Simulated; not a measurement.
# CdF₂: zone-centre modes as displacements

CdF₂ (space group Fm3̄m, No. 225), a = 5.307 Å. The arrows show how the atoms move in two of the vibrations at the zone centre; half a period later all arrows turn round. Modes computed with LDA by linear response on a 4 × 4 × 4 mesh of wavevectors (a plane-wave cutoff of 420 eV and 8 × 8 × 8 k-points).

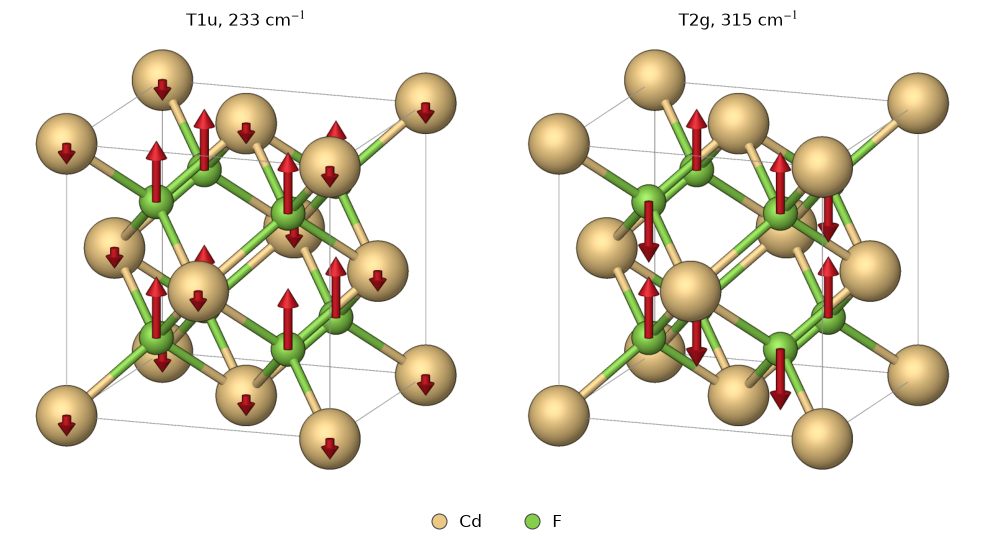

- The T1u mode at 233 cm⁻¹ is threefold, so the motion can also point elsewhere; in it F has 75 % of the kinetic energy. It absorbs infrared light.
- The T2g mode at 315 cm⁻¹ is threefold, so the motion can also point elsewhere; in it the Cd atom stays at rest and the F atoms move. It absorbs no infrared light.
- The electric field that a polar vibration sets up near the zone centre splits off a longitudinal mode at a higher frequency, which isn't drawn here.

Measured cost: 4.4 min on 4 threads of Intel Xeon Platinum 8559C (Emerald Rapids), shared host (DFPT phonons, LDA, CdF2, 3 atoms, k-mesh 8×8×8, cutoff 420 eV, q-mesh 4×4×4).
